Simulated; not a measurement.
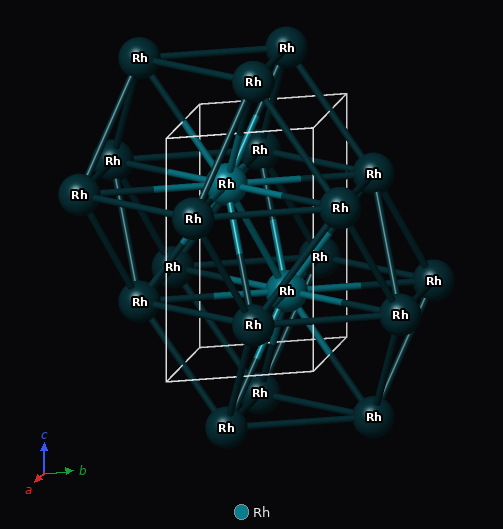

Figure: ball-and-stick view slightly off an axis. The frame is the conventional unit cell; atoms at its boundary are shown with their periodic copies. Atoms outside the box are added where they are bonded to one inside, in fainter colours.

The element is rhodium. Symmetry: P6_3/mmc (No. 194), primitive hexagonal lattice. It belongs to the family called hexagonal close-packed (Mg type). The cell holds two atoms. The neighbours of Rh are twelve Rh in an anticuboctahedral arrangement. The bonds build a three-dimensional framework.

The structure was taken from a structure listed in the Materials Project. The cell was then strained or its atoms displaced on purpose. The program was used for an electronic-structure calculation on it.

At this level of theory the run's own cell isn't at rest (stretched, at -29 GPa), so its distances can differ from those at equilibrium, the more so the softer the solid.

Time and hardware: the PBEsol single point behind this (2 atoms in its input) needed 6.8 s on one thread of Arm Neoverse V1, with a peak memory of 0.39 GiB. The host was shared, so the time is rough. The program was a development build.
